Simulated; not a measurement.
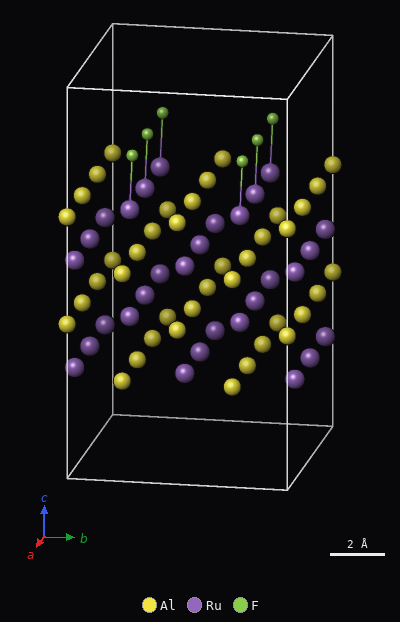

**Figure 1.** The starting structure (ball-and-stick view of the 3 × 2 repeat of the cell, with the vacuum cut short, seen slightly off an axis). An atom can appear more than once, as a periodic image.

# Geometry relaxation of Al4Ru4F (part 1 of 2)

- system: Al4Ru4F (slab, 9 atoms in the cell)
- method: DFT, PBEsol, plane waves, PAW, no spin polarisation

The structure derives from an entry of the Crystallography Open Database. Some settings of this run were made unusual or wrong on purpose. The input holds or restrains some coordinates. Forces given for the steps count only the free coordinates.

Input file:
```yaml
crystal:
  lattice:
    - [2.9764078238, 0.0, 0.0]
    - [0.0, 4.2092763115, 0.0]
    - [0.0, 0.0, 25.3139144673]
  atoms:
    - { symbol: Al, position: [0.0, 0.5, 0.3357837055] }
    - { symbol: Ru, position: [0.5, 0.0, 0.3357837055] }
    - { symbol: Al, position: [0.0, 0.0, 0.4189252583] }
    - { symbol: Ru, position: [0.5, 0.5, 0.4189252583] }
    - { symbol: Al, position: [0.0, 0.5, 0.5012355811] }
    - { symbol: Ru, position: [0.5, 0.0, 0.5010668876] }
    - { symbol: Al, position: [0.0, 0.0, 0.5842351081] }
    - { symbol: Ru, position: [0.5, 0.5, 0.5835054395] }
    - { symbol: F, position: [0.3333333333, 0.5, 0.6616628802] }
basis:
  ecutwfc: 420
kpoints:
  mp_grid: { grid: [10, 7, 1] }
hamiltonian:
  xc: pbesol
scf:
  occupations: { method: gaussian, width: 0.1 }
  max_iter: 75
output:
  forces: true
  eigenvalues: true
relax:
  adjacent_minimum: "off"
  f_tol: 0.02
  max_steps: 25
  constraints: [{ sites: [0, 1, 2, 3, 4, 5, 6, 7] }, { site: 8, fix: xy }]
  max_displacement: 2.0
efield:
  axis: 3
  dipole_correction: true
  ramp_width: 0.04
```

Run as:
```bash
dft run input.yaml --threads 2 --pin off --max-ram 5120MiB --backend cpu --events-out ev --progress --plain --runs-dir out
```

Log:
```
The last accepted step is kept in [file] (removed where the run ends without a failure and the disk answers)
Engine: dft, aarch64-unknown-linux-gnu
Pseudopotentials: kind: paw
Pseudopotential: Al, paw, valence charge 3, recommended cutoff 420 eV (normal), Al.paw
Pseudopotential: Ru, paw, valence charge 16, recommended cutoff 420 eV (normal), Ru.paw
Pseudopotential: F, paw, valence charge 7, recommended cutoff 420 eV (normal), F.paw
Functional definition: PBEsol
  exchange = pbesol_x
  correlation = pbesol_c
Crystal: 9 atoms, lattice volume = 317.146 Å³
Basis set: ecut = 420 eV, 6155 PW (Γ), exchange–correlation on 40×60×360 points (8 copies of the dense FFT grid, shifted against one another)
Bands: 51, of which v1, the nominal top of the filled ones, is band 42 counted from 1 (41 counted from 0)
Symmetry: 2 space group operations
Space group: Pm (ITA 6), of the structure as read, at distance tolerance 6.8e-5 Å
k-points: 24 of 70 (time reversal used)
Non-local potential: Al, projectors of the file, l = 0: 2, l = 1: 2, l = 2: 1
Non-local potential: Ru, projectors of the file, l = 0: 3, l = 1: 2, l = 2: 2, l = 3: 1
Non-local potential: F, projectors of the file, l = 0: 2, l = 1: 2, l = 2: 1
PAW form: soft (Blöchl's): semilocal exchange-correlation on the pseudo side does not see the compensation charge
PAW frozen core: Al, regenerated for the run's functional, and the local potential with it (the file was generated under x = pbe(κ = 0.804, μ = 0.2195149727645171), c = pbe(β = 0.06672455060314922))
PAW frozen core: Ru, regenerated for the run's functional, and the local potential with it (the file was generated under x = pbe(κ = 0.804, μ = 0.2195149727645171), c = pbe(β = 0.06672455060314922))
PAW frozen core: F, regenerated for the run's functional, and the local potential with it (the file was generated under x = pbe(κ = 0.804, μ = 0.2195149727645171), c = pbe(β = 0.06672455060314922))
PAW one-centre angular grid: Al, 110 points (default); XC on 64 Gauss nodes
PAW one-centre angular grid: Ru, 590 points (default); XC on 64 Gauss nodes
PAW one-centre angular grid: F, 110 points (default); XC on 64 Gauss nodes
Initial density: superposition of atomic densities (neutral atoms: chi_scale 0, normalization atom), corrected by the library's trained network
Initial wavefunctions: pseudopotential atomic-orbital guess
Functional: x = pbesol(κ = 0.804, μ = 0.12345679012345678), c = pbesol(β = 0.046)
SCF iter   1: F=—  HF=-26165.427117 eV  |F-HF|=—  |Δ(HF+E_count)|=         —  Δρ=9.88e-3  dr2=1.16e0  ethr=1.77e-3  p=-0.206 e·Å  D=-1.17e-1 V/Å  ΔV_dip=2.97 eV  dr2_dipole=4.28e-1  V_vac-E_F(+/−)=7.68/4.70 eV  ⟨swp⟩=11.8  Hψ=6924  notcnv=0  defer=1
efield: sawtooth ramp at fractional position 0.9787 (placed from the atoms, in the widest stretch of the axis that holds none; the zero of the levels goes with the place), width 0.0400; the density the first Hamiltonian is built on has a dipole p = -0.206 e·Å; the dipole correction subtracts the counter field D = -1.17e-1 V/Å, which shifts the + side's vacuum level by +2.97 eV against the − side's; the planar-averaged density in the ramp window peaks in size at 6.8e-6 e/Å³
preconditioner: auto → LDOS  [metal: Δε(μ)=0.011 eV  Ē_g=6.297 eV  σ=0.100 eV  W_gap=0.06  n_scr=52 (ndim 8)  ℏωp=14.9 eV  f_vac=0.569  D(μ)=8.28/eV (n_scr^D=52)  β→1.0]
SCF iter   2: F=—  HF=-26165.383397 eV  |F-HF|=—  |Δ(HF+E_count)|=   4.37e-2  Δρ=4.86e-3  dr2=1.75e-1  ethr=1.40e-3  p=-0.227 e·Å  D=-1.30e-1 V/Å  ΔV_dip=3.28 eV  dr2_dipole=2.88e-2  V_vac-E_F(+/−)=8.08/4.79 eV  ⟨swp⟩=2.2  Hψ=1618  notcnv=0  defer=62
SCF iter   3: F=—  HF=-26165.379999 eV  |F-HF|=—  |Δ(HF+E_count)|=   3.40e-3  Δρ=1.23e-3  dr2=7.68e-3  ethr=2.11e-4  p=-0.222 e·Å  D=-1.27e-1 V/Å  ΔV_dip=3.20 eV  dr2_dipole=1.66e-3  V_vac-E_F(+/−)=8.00/4.80 eV  ⟨swp⟩=2.0  Hψ=1293  notcnv=0  defer=62
SCF iter   4: F=—  HF=-26165.380719 eV  |F-HF|=—  |Δ(HF+E_count)|=   7.19e-4  Δρ=8.35e-4  dr2=3.33e-3  ethr=9.26e-6  p=-0.220 e·Å  D=-1.26e-1 V/Å  ΔV_dip=3.18 eV  dr2_dipole=7.85e-5  V_vac-E_F(+/−)=7.99/4.80 eV  ⟨swp⟩=3.1  Hψ=2664  notcnv=0  defer=61
SCF iter   5: F=—  HF=-26165.380460 eV  |F-HF|=—  |Δ(HF+E_count)|=   2.59e-4  Δρ=3.22e-4  dr2=7.47e-4  ethr=4.01e-6  p=-0.220 e·Å  D=-1.26e-1 V/Å  ΔV_dip=3.18 eV  dr2_dipole=1.03e-6  V_vac-E_F(+/−)=7.98/4.80 eV  ⟨swp⟩=2.3  Hψ=1760  notcnv=0  defer=59
SCF iter   6: F=—  HF=-26165.380567 eV  |F-HF|=—  |Δ(HF+E_count)|=   1.08e-4  Δρ=1.49e-4  dr2=1.22e-4  ethr=9.00e-7  p=-0.219 e·Å  D=-1.25e-1 V/Å  ΔV_dip=3.16 eV  dr2_dipole=3.13e-6  V_vac-E_F(+/−)=7.96/4.80 eV  ⟨swp⟩=2.2  Hψ=1550  notcnv=0  defer=59
iter 7 did not close the SCF: its close was put off until two iterations running show no level that it waits for move by more than its bar (scf_convergence_deferred on its scf_iter line)
SCF iter   7: F=-26165.380575 eV  HF=-26165.380577 eV  |F-HF|=1.77e-6  |Δ(HF+E_count)|=   9.54e-6  Δρ=4.61e-5  dr2=9.64e-6  ethr=1.20e-8  p=-0.219 e·Å  D=-1.25e-1 V/Å  ΔV_dip=3.16 eV  dr2_dipole=1.45e-9  V_vac-E_F(+/−)=7.96/4.80 eV  ⟨swp⟩=16.3  Hψ=7486  notcnv=0
SCF iter   8: F=-26165.380582 eV  HF=-26165.380581 eV  |F-HF|=6.47e-7  |Δ(HF+E_count)|=   4.12e-6  Δρ=1.33e-5  dr2=1.02e-6  ethr=1.16e-8  p=-0.219 e·Å  D=-1.25e-1 V/Å  ΔV_dip=3.16 eV  dr2_dipole=2.35e-9  V_vac-E_F(+/−)=7.96/4.80 eV  ⟨swp⟩=8.1  Hψ=5164  notcnv=0
SCF 1 converged in 8 iterations: F = -26165.380582 eV  dr2 = 1.02e-6
  greatest PAW one-centre occupation: 0.999 electrons in one spin orbital (limit 2), on the Ru atom at site 1 (counted from 0), in its partial waves of l = 0
relax step   1: F+E_penalty+E_count = -26165.38058161 eV  Δ(F+E_penalty+E_count) = +0.000e0 eV  max|allowed force component| = 1.533e0 eV/Å  Δτ_max = 0.0000 Å  (8 SCF iters, dr2 threshold 1.00e-5 eV, accepted)
Initial density: handed on by an earlier stage of this run
Initial wavefunctions: those handed on with the density
iter 1 solved again at ethr=6.95e-4 eV; its pass at ethr=3.10e-3 eV (dr2=5.76e-1 eV) is discarded
SCF iter   1: F=—  HF=-26165.487134 eV  |F-HF|=—  |Δ(HF+E_count)|=         —  Δρ=6.31e-3  dr2=5.54e-1  ethr=6.95e-4  p=-0.219 e·Å  D=-1.25e-1 V/Å  ΔV_dip=3.16 eV  dr2_dipole=2.44e-1  V_vac-E_F(+/−)=7.93/4.77 eV  ⟨swp⟩=1.6  Hψ=3664  notcnv=0  defer=55
efield: sawtooth ramp at fractional position 0.9787 (handed on by an earlier solve), width 0.0400; the density the first Hamiltonian is built on has a dipole p = -0.219 e·Å; the dipole correction subtracts the counter field D = -1.25e-1 V/Å, which shifts the + side's vacuum level by +3.16 eV against the − side's; the planar-averaged density in the ramp window peaks in size at 1.4e-6 e/Å³
preconditioner: auto → LDOS  [metal: Δε(μ)=0.011 eV  Ē_g=6.411 eV  σ=0.100 eV  W_gap=0.06  n_scr=52 (ndim 8)  ℏωp=14.9 eV  f_vac=0.574  D(μ)=8.53/eV (n_scr^D=52)  β→1.0]
SCF iter   2: F=—  HF=-26165.467904 eV  |F-HF|=—  |Δ(HF+E_count)|=   1.92e-2  Δρ=2.75e-3  dr2=1.44e-2  ethr=6.68e-4  p=-0.179 e·Å  D=-1.02e-1 V/Å  ΔV_dip=2.59 eV  dr2_dipole=1.43e-4  V_vac-E_F(+/−)=7.39/4.80 eV  ⟨swp⟩=2.0  Hψ=1767  notcnv=0  defer=55
SCF iter   3: F=—  HF=-26165.466452 eV  |F-HF|=—  |Δ(HF+E_count)|=   1.45e-3  Δρ=7.13e-4  dr2=2.45e-3  ethr=1.74e-5  p=-0.188 e·Å  D=-1.07e-1 V/Å  ΔV_dip=2.71 eV  dr2_dipole=5.81e-4  V_vac-E_F(+/−)=7.51/4.80 eV  ⟨swp⟩=2.8  Hψ=2263  notcnv=0  defer=57
SCF iter   4: F=—  HF=-26165.466326 eV  |F-HF|=—  |Δ(HF+E_count)|=   1.26e-4  Δρ=3.55e-4  dr2=8.05e-4  ethr=2.96e-6  p=-0.183 e·Å  D=-1.05e-1 V/Å  ΔV_dip=2.65 eV  dr2_dipole=4.33e-6  V_vac-E_F(+/−)=7.45/4.80 eV  ⟨swp⟩=2.0  Hψ=1766  notcnv=0  defer=57
SCF iter   5: F=—  HF=-26165.466428 eV  |F-HF|=—  |Δ(HF+E_count)|=   1.02e-4  Δρ=2.07e-4  dr2=1.58e-4  ethr=9.70e-7  p=-0.182 e·Å  D=-1.04e-1 V/Å  ΔV_dip=2.63 eV  dr2_dipole=1.60e-5  V_vac-E_F(+/−)=7.43/4.80 eV  ⟨swp⟩=1.6  Hψ=1186  notcnv=0  defer=57
SCF iter   6: F=-26165.466444 eV  HF=-26165.466444 eV  |F-HF|=6.04e-7  |Δ(HF+E_count)|=   1.60e-5  Δρ=4.70e-5  dr2=1.20e-5  ethr=1.20e-7  p=-0.182 e·Å  D=-1.04e-1 V/Å  ΔV_dip=2.63 eV  dr2_dipole=3.56e-7  V_vac-E_F(+/−)=7.43/4.80 eV  ⟨swp⟩=14.1  Hψ=6456  notcnv=0
SCF 2 converged in 6 iterations: F = -26165.466444 eV  dr2 = 1.20e-5
relax step   2: F+E_penalty+E_count = -26165.46644442 eV  Δ(F+E_penalty+E_count) = -8.586e-2 eV  max|allowed force component| = 2.310e-1 eV/Å  Δτ_max = 0.0923 Å  (6 SCF iters, dr2 threshold 1.00e-4 eV, accepted)
SCF iter   1: F=—  HF=-26165.468775 eV  |F-HF|=—  |Δ(HF+E_count)|=         —  Δρ=1.00e-3  dr2=1.60e-2  ethr=1.52e-4  p=-0.182 e·Å  D=-1.04e-1 V/Å  ΔV_dip=2.63 eV  dr2_dipole=7.10e-3  V_vac-E_F(+/−)=7.42/4.80 eV  ⟨swp⟩=1.5  Hψ=1763  notcnv=0  defer=4
efield: sawtooth ramp at fractional position 0.9787 (handed on by an earlier solve), width 0.0400; the density the first Hamiltonian is built on has a dipole p = -0.182 e·Å; the dipole correction subtracts the counter field D = -1.04e-1 V/Å, which shifts the + side's vacuum level by +2.63 eV against the − side's; the planar-averaged density in the ramp window peaks in size at 2.0e-6 e/Å³
preconditioner: auto → LDOS  [metal: Δε(μ)=0.012 eV  Ē_g=6.433 eV  σ=0.100 eV  W_gap=0.07  n_scr=52 (ndim 8)  ℏωp=14.9 eV  f_vac=0.575  D(μ)=8.41/eV (n_scr^D=52)  β→1.0]
SCF iter   2: F=—  HF=-26165.468266 eV  |F-HF|=—  |Δ(HF+E_count)|=   5.09e-4  Δρ=5.95e-4  dr2=6.85e-4  ethr=1.93e-5  p=-0.175 e·Å  D=-9.98e-2 V/Å  ΔV_dip=2.53 eV  dr2_dipole=1.02e-6  V_vac-E_F(+/−)=7.33/4.80 eV  ⟨swp⟩=2.0  Hψ=1565  notcnv=0  defer=19
SCF iter   3: F=—  HF=-26165.467907 eV  |F-HF|=—  |Δ(HF+E_count)|=   3.59e-4  Δρ=1.36e-4  dr2=1.11e-4  ethr=8.25e-7  p=-0.177 e·Å  D=-1.01e-1 V/Å  ΔV_dip=2.56 eV  dr2_dipole=2.52e-5  V_vac-E_F(+/−)=7.36/4.80 eV  ⟨swp⟩=3.1  Hψ=2117  notcnv=0  defer=19
SCF iter   4: F=—  HF=-26165.467925 eV  |F-HF|=—  |Δ(HF+E_count)|=   1.79e-5  Δρ=6.13e-5  dr2=3.18e-5  ethr=1.34e-7  p=-0.176 e·Å  D=-1.01e-1 V/Å  ΔV_dip=2.55 eV  dr2_dipole=4.07e-6  V_vac-E_F(+/−)=7.35/4.80 eV  ⟨swp⟩=2.0  Hψ=1627  notcnv=0  defer=19
SCF iter   5: F=—  HF=-26165.467936 eV  |F-HF|=—  |Δ(HF+E_count)|=   1.11e-5  Δρ=3.34e-5  dr2=6.36e-6  ethr=3.83e-8  p=-0.176 e·Å  D=-1.00e-1 V/Å  ΔV_dip=2.54 eV  dr2_dipole=1.54e-7  V_vac-E_F(+/−)=7.35/4.80 eV  ⟨swp⟩=2.0  Hψ=1623  notcnv=0  defer=19
SCF iter   6: F=-26165.467941 eV  HF=-26165.467940 eV  |F-HF|=6.04e-7  |Δ(HF+E_count)|=   4.32e-6  Δρ=1.37e-5  dr2=6.06e-7  ethr=4.02e-9  p=-0.176 e·Å  D=-1.00e-1 V/Å  ΔV_dip=2.54 eV  dr2_dipole=7.03e-9  V_vac-E_F(+/−)=7.34/4.80 eV  ⟨swp⟩=13.5  Hψ=5917  notcnv=0
SCF 3 converged in 6 iterations: F = -26165.467941 eV  dr2 = 6.06e-7
relax step   3: F+E_penalty+E_count = -26165.46794098 eV  Δ(F+E_penalty+E_count) = -1.497e-3 eV  max|allowed force component| = 2.040e-2 eV/Å  Δτ_max = 0.0139 Å  (6 SCF iters, dr2 threshold 3.34e-6 eV, accepted)
SCF iter   1: F=—  HF=-26165.468209 eV  |F-HF|=—  |Δ(HF+E_count)|=         —  Δρ=8.75e-5  dr2=1.13e-4  ethr=1.21e-6  p=-0.176 e·Å  D=-1.00e-1 V/Å  ΔV_dip=2.54 eV  dr2_dipole=4.76e-5  V_vac-E_F(+/−)=7.34/4.80 eV  ⟨swp⟩=1.2  Hψ=1612  notcnv=0
efield: sawtooth ramp at fractional position 0.9787 (handed on by an earlier solve), width 0.0400; the density the first Hamiltonian is built on has a dipole p = -0.176 e·Å; the dipole correction subtracts the counter field D = -1.00e-1 V/Å, which shifts the + side's vacuum level by +2.54 eV against the − side's; the planar-averaged density in the ramp window peaks in size at 1.9e-6 e/Å³
preconditioner: auto → LDOS  [metal: Δε(μ)=0.006 eV  Ē_g=6.444 eV  σ=0.100 eV  W_gap=0.03  n_scr=52 (ndim 8)  ℏωp=14.9 eV  f_vac=0.575  D(μ)=8.39/eV (n_scr^D=52)  β→1.0]
SCF iter   2: F=—  HF=-26165.468205 eV  |F-HF|=—  |Δ(HF+E_count)|=   3.41e-6  Δρ=5.17e-5  dr2=4.90e-6  ethr=1.36e-7  p=-0.176 e·Å  D=-1.01e-1 V/Å  ΔV_dip=2.55 eV  dr2_dipole=2.55e-8  V_vac-E_F(+/−)=7.35/4.80 eV  ⟨swp⟩=2.0  Hψ=1669  notcnv=0
SCF iter   3: F=—  HF=-26165.467951 eV  |F-HF|=—  |Δ(HF+E_count)|=   2.54e-4  Δρ=1.29e-5  dr2=8.72e-7  ethr=5.91e-9  p=-0.176 e·Å  D=-1.01e-1 V/Å  ΔV_dip=2.55 eV  dr2_dipole=1.96e-7  V_vac-E_F(+/−)=7.35/4.80 eV  ⟨swp⟩=3.0  Hψ=2251  notcnv=0
SCF iter   4: F=—  HF=-26165.467952 eV  |F-HF|=—  |Δ(HF+E_count)|=   7.51e-7  Δρ=5.11e-6  dr2=1.72e-7  ethr=1.05e-9  p=-0.176 e·Å  D=-1.01e-1 V/Å  ΔV_dip=2.55 eV  dr2_dipole=4.00e-8  V_vac-E_F(+/−)=7.35/4.80 eV  ⟨swp⟩=2.0  Hψ=1747  notcnv=0
SCF iter   5: F=-26165.467952 eV  HF=-26165.467952 eV  |F-HF|=1.67e-7  |Δ(HF+E_count)|=   2.53e-7  Δρ=2.37e-6  dr2=5.59e-8  ethr=1.20e-10  p=-0.176 e·Å  D=-1.01e-1 V/Å  ΔV_dip=2.55 eV  dr2_dipole=1.91e-9  V_vac-E_F(+/−)=7.35/4.80 eV  ⟨swp⟩=10.0  Hψ=5338  notcnv=0
SCF 4 converged in 5 iterations: F = -26165.467952 eV  dr2 = 5.59e-8
relax step   4: F+E_penalty+E_count = -26165.46795222 eV  Δ(F+E_penalty+E_count) = -1.124e-5 eV  max|allowed force component| = 2.095e-4 eV/Å  Δτ_max = 0.0011 Å  (5 SCF iters, accepted)
```

The run behind this (9 atoms in its input) took 92 s on 2 threads of Arm Neoverse V1, with a peak memory of 0.67 GiB. The host was shared, so the time is rough. The program was a development build.
